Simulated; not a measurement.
# Magnetic order in a calculation of GdBr₃

GdBr₃ in the monoclinic space group C2/m. Collinear spins, PBEsol+U. Red arrows stand for moments up, blue ones for moments down; the arrows' direction in space is only a way to draw them. Other atoms are drawn small. Thin lines mark a cell that repeats in the calculation.

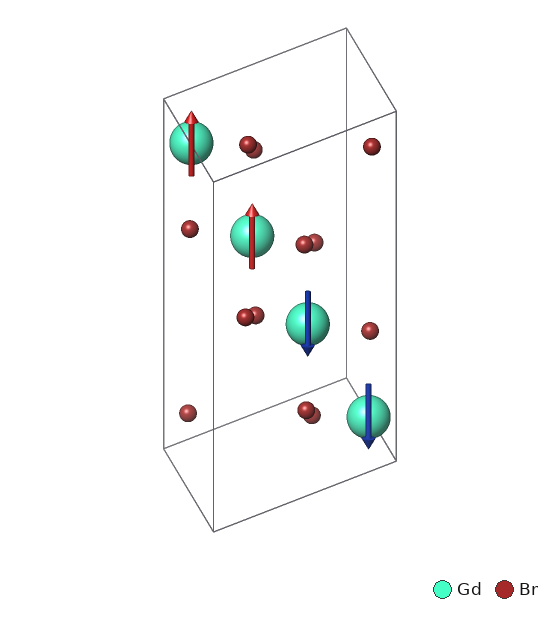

The Gd atoms carry 6.96 μB each, as the program attributes them to the atoms. Counted once each, as many moments point up as down, so the order is antiferromagnetic. Seen from any one Gd atom, of the 3 Gd at 4.17 Å, 1 is parallel and 2 antiparallel; of the 4 Gd at 6.84 Å, 3 are parallel and 1 antiparallel. One run doesn't tell whether another order has a lower energy.

Cost of the run (SCF, PBEsol+U, spin-polarised, GdBr3, 16 atoms, k-mesh 6×3×6, cutoff 420 eV): 2 min of wall time on 4 threads of Intel Xeon Platinum 8488C (Sapphire Rapids), shared host.
